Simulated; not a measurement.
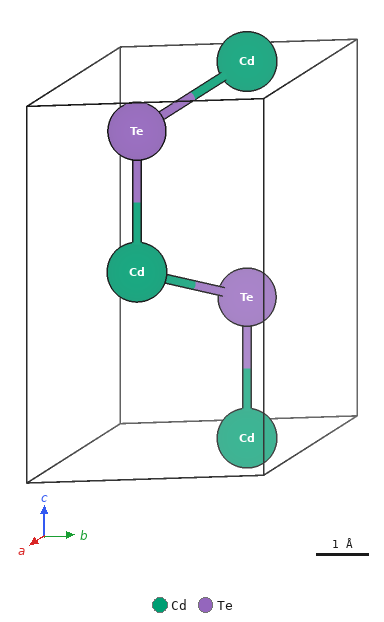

**Figure 1.** The input geometry (ball-and-stick view of the cell of the calculation, seen slightly off an axis).

**Single-point calculation, with input and output: CdTe**

The run: single-point calculation of CdTe (4 atoms in the cell). Method and program: DFT PBE, scalar-relativistic, plane waves, PAW, no spin polarisation.

The structure derives from a Materials Project entry. It belongs to a series of runs on one base structure; here: structure listed in a database for this formula (P6_3mc, No. 186).

## Input
```yaml
crystal:
  lattice:
    - [4.6332671542, 0.0, 0.0]
    - [-2.3166335771, 4.012527058, 0.0]
    - [0.0, 0.0, 7.60243218]
  atoms:
    - { symbol: Cd, position: [0.33333333, 0.66666667, 0.00036456] }
    - { symbol: Cd, position: [0.66666667, 0.33333333, 0.50036456] }
    - { symbol: Te, position: [0.33333333, 0.66666667, 0.37463544] }
    - { symbol: Te, position: [0.66666667, 0.33333333, 0.87463544] }
basis:
  ecutwfc: 420
kpoints:
  mp_grid: { grid: [6, 6, 4] }
hamiltonian:
  xc: pbe
scf:
  occupations: { method: gaussian, width: 0.1 }
  lower_state_search: "off"
output:
  forces: true
  stress: true
  eigenvalues: true
```

Hardware: 1 thread of Arm Neoverse V2, 112 GiB of memory available, shared host.

Run as:
```bash
dft run input.yaml --threads 1 --pin off --max-ram 2560MiB --backend cpu --events-out ev --progress --plain --runs-dir out
```

## What the program printed
```
Engine: dft, aarch64-unknown-linux-gnu
Pseudopotentials: kind: paw
Pseudopotential: Cd, paw, valence charge 20, recommended cutoff 420 eV (normal), Cd.paw
Pseudopotential: Te, paw, valence charge 16, recommended cutoff 420 eV (normal), Te.paw
Functional definition: PBE
  parameter kappa = 0.804
  parameter beta = 0.06672455060314922
  exchange = pbe_x(kappa = kappa, mu = beta*pi^2/3)
  correlation = pbe_c(beta = beta)
Crystal: 4 atoms, lattice volume = 141.338 Å³
Basis set: ecut = 420 eV, 2779 PW (Γ), exchange–correlation on 64×64×108 points (8 copies of the dense FFT grid, shifted against one another)
Bands: 44, of which v1, the nominal top of the filled ones, is band 36 counted from 1 (35 counted from 0)
Symmetry: 12 space group operations
Space group: P63mc (ITA 186), of the structure as read, at distance tolerance 5.2e-5 Å
k-points: 21 of 144 (time reversal used)
Non-local potential: Cd, projectors of the file, l = 0: 3, l = 1: 2, l = 2: 2, l = 3: 1
Non-local potential: Te, projectors of the file, l = 0: 2, l = 1: 2, l = 2: 2, l = 3: 2
PAW form: soft (Blöchl's): semilocal exchange-correlation on the pseudo side does not see the compensation charge
PAW one-centre angular grid: Cd, 590 points (default); XC on 64 Gauss nodes
PAW one-centre angular grid: Te, 590 points (default); XC on 64 Gauss nodes
Initial density: superposition of atomic densities (neutral atoms: chi_scale 0, normalization atom), corrected by the library's trained network
Initial wavefunctions: pseudopotential atomic-orbital guess
Functional: x = pbe(κ = 0.804, μ = 0.2195149727645171), c = pbe(β = 0.06672455060314922)
SCF iter   1: F=—  HF=-30470.647827 eV  |F-HF|=—  |Δ(HF+E_count)|=         —  Δρ=1.27e-3  dr2=5.56e-3  ethr=1.77e-3  ⟨swp⟩=7.6  Hψ=3775  notcnv=0
preconditioner: auto → Resta (q_TF=auto, 2.438 Å⁻¹)  ε∞=3.8  [insulator: Δε(μ)=0.670 eV  Ē_g=11.258 eV  σ=0.100 eV  W_gap=1.00  n_scr=34 (ndim 8)  ℏωp=18.7 eV  f_vac=0.200  D(μ)=0.00/eV (n_scr^D=0)  ε∞_Penn≈3.8]
SCF iter   2: F=—  HF=-30470.647411 eV  |F-HF|=—  |Δ(HF+E_count)|=   4.17e-4  Δρ=7.98e-4  dr2=2.07e-3  ethr=7.72e-6  ⟨swp⟩=2.0  Hψ=1473  notcnv=0
SCF iter   3: F=—  HF=-30470.647252 eV  |F-HF|=—  |Δ(HF+E_count)|=   1.59e-4  Δρ=4.19e-4  dr2=1.97e-4  ethr=2.87e-6  ⟨swp⟩=2.0  Hψ=1247  notcnv=0
automatic band count: iteration 3 solves 43 bands in place of 44: the levels show a gap, and the empty bands left out lie too high to hold charge; the band table lists the bands solved (type scf.n_extra_bands for more)
SCF iter   4: F=—  HF=-30470.647217 eV  |F-HF|=—  |Δ(HF+E_count)|=   3.46e-5  Δρ=1.25e-4  dr2=3.67e-5  ethr=2.74e-7  ⟨swp⟩=2.0  Hψ=1564  notcnv=0
SCF iter   5: F=—  HF=-30470.647242 eV  |F-HF|=—  |Δ(HF+E_count)|=   2.50e-5  Δρ=5.72e-5  dr2=7.34e-6  ethr=5.09e-8  ⟨swp⟩=2.2  Hψ=1308  notcnv=0
SCF iter   6: F=—  HF=-30470.647250 eV  |F-HF|=—  |Δ(HF+E_count)|=   7.76e-6  Δρ=1.54e-5  dr2=6.63e-7  ethr=1.02e-8  ⟨swp⟩=2.0  Hψ=1247  notcnv=0
SCF iter   7: F=-30470.647251 eV  HF=-30470.647251 eV  |F-HF|=4.23e-8  |Δ(HF+E_count)|=   8.37e-7  Δρ=6.00e-6  dr2=6.29e-8  ethr=1.39e-10  ⟨swp⟩=8.0  Hψ=4276  notcnv=0
SCF 1 converged in 7 iterations: F = -30470.647251 eV  dr2 = 6.29e-8
  greatest PAW one-centre occupation: 1.000 electrons in one spin orbital (limit 2), on the Cd atom at site 1 (counted from 0), in its partial waves of l = 0
```

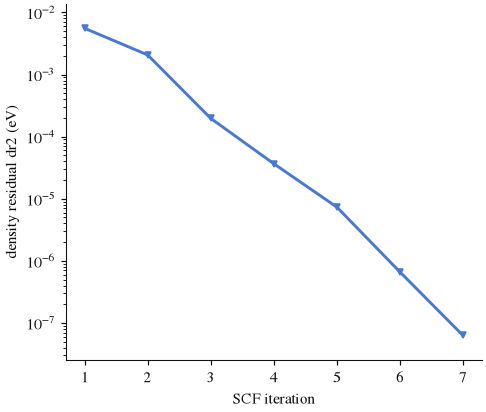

**Figure 2.** Convergence of the self-consistent field: density residual dr2 against the SCF iteration. The residual falls at every step.

```
SCF converged after 7 iterations
Free energy (F): -30470.647251 eV
Harris-Foulkes:  -30470.647251 eV  (|F-HF|=4.23e-8)
Internal energy: -30470.647251 eV  (E = F + TS)
E sigma→0 (E₀):  -30470.647251 eV
Fermi energy:    7.310265 eV
--- Per-component energies (eV) ---
  E_band       = -1610.171787
  E_kinetic    = 1370.102347
  E_local      = -11023.965139  (includes V_loc(G=0)·N_el)
  E_nonlocal   = -553.459381
  E_hartree    = 5544.750103
  E_xc         = -601.490397
  E_vxc        = -650.769540  (∫ρ·V_xc dr)
  E_paw        = -17491.998914  (= ΣΔE_a)
  E_vpaw       = -1841.585656  (= ΣTr[D̂ρ^β])
  E_aug_tail   = -0.000341  (compensation charges beyond the density's cutoff)
  E_ewald      = -7714.585530
  E_smearing   = -0.000000  (= −TS)
  E_closure    = -0.000000  (closes the sum)
  Σ components = -30470.647251   (vs F -30470.647251, Δ=0.00e0)
--- Forces (eV/Å), atoms counted from 1 ---
  atom   1  Cd     0.00000000    -0.00000000     0.00086573
  atom   2  Cd     0.00000000     0.00000000     0.00086573
  atom   3  Te    -0.00000000    -0.00000000    -0.00086693
  atom   4  Te    -0.00000000     0.00000000    -0.00086693
  max |Σ_I F_I| component: 2.40e-6 eV/Å
--- Stress (GPa, compression-positive) ---
        0.984438      -0.000000      -0.000000
        0.000000       0.984438       0.000000
       -0.000000       0.000000       0.959766
  P = ⅓ Tr σ = 0.9762 GPa (9.762 kbar)
--- Band table (eV; the first three rows and the last of 21) ---
  k-point 0: bands = ["-95.0925", "-95.0925", "-56.1551", "-56.1551", "-56.1551", "-56.1551", "-56.1551", "-56.1550", "-28.9939", "-28.9938", "-28.9914", "-28.9914", "-28.9913", "-28.9913", "-28.9850", "-28.9850", "-28.9848", "-28.9848", "-4.0269", "-3.6627", "-1.2154", "-1.2096", "-1.2096", "-1.1671", "-1.1671", "-0.9986", "-0.9986", "-0.9697", "-0.9697", "-0.6612", "2.7265", "6.2182", "6.2182", "6.8890", "6.9590", "6.9590", "7.6518", "8.5846", "11.5303", "11.5303", "11.7391", "12.6709", "12.6709"]
  k-point 1: bands = ["-95.0925", "-95.0925", "-56.1551", "-56.1551", "-56.1551", "-56.1551", "-56.1551", "-56.1550", "-28.9939", "-28.9938", "-28.9913", "-28.9913", "-28.9913", "-28.9913", "-28.9850", "-28.9850", "-28.9848", "-28.9848", "-3.9719", "-3.7133", "-1.2045", "-1.2045", "-1.1753", "-1.1744", "-1.1744", "-0.9935", "-0.9935", "-0.9730", "-0.9730", "-0.8054", "3.1862", "5.7070", "6.3152", "6.3152", "6.8368", "6.8368", "8.6143", "8.7029", "11.5201", "11.6426", "11.6426", "12.4195", "12.4195"]
  k-point 2: bands = ["-95.0925", "-95.0925", "-56.1551", "-56.1551", "-56.1551", "-56.1551", "-56.1551", "-56.1551", "-28.9938", "-28.9938", "-28.9913", "-28.9913", "-28.9913", "-28.9913", "-28.9849", "-28.9849", "-28.9849", "-28.9849", "-3.8405", "-3.8405", "-1.1906", "-1.1906", "-1.1906", "-1.1906", "-1.0371", "-1.0371", "-0.9823", "-0.9823", "-0.9823", "-0.9823", "4.3011", "4.3011", "6.5636", "6.5636", "6.5636", "6.5636", "8.9405", "8.9405", "11.9706", "11.9706", "11.9706", "11.9706", "12.1610"]
  k-point 20: bands = ["-95.0925", "-95.0925", "-56.1551", "-56.1551", "-56.1551", "-56.1551", "-56.1550", "-56.1550", "-28.9936", "-28.9936", "-28.9914", "-28.9914", "-28.9913", "-28.9913", "-28.9848", "-28.9848", "-28.9848", "-28.9848", "-3.5742", "-3.5742", "-1.1220", "-1.1220", "-1.1182", "-1.1182", "-0.9985", "-0.9985", "-0.9954", "-0.9954", "-0.5228", "-0.5228", "2.8613", "2.8613", "4.6370", "4.6370", "5.8632", "5.8632", "9.8299", "9.8299", "12.0167", "12.0167", "12.5134", "12.5134", "14.2718"]
```

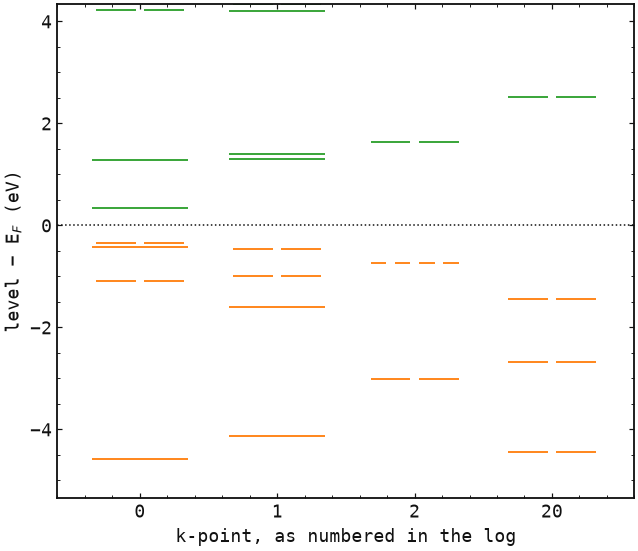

**Figure 3.** Kohn–Sham levels near the Fermi level (dotted) at the few k-points that the log prints; levels within 0.02 eV of each other stand side by side. Among these points the highest filled and lowest empty levels are 0.69 eV apart, which is the gap on the mesh.

## Summary

| quantity | value |
| --- | --- |
| outcome | converged |
| space group (tolerance 0.01 Å) | P6₃mc (186) |
| electrons treated | 72 |
| free energy | −30470.6473 eV |
| Fermi energy | 7.310 eV |
| gap on the k-point mesh | 0.69 eV |
| pressure | 0.98 GPa |
| largest force (length of the vector) | 0.001 eV/Å |
| wall time | 10 s |
| peak memory | 0.38 GiB |
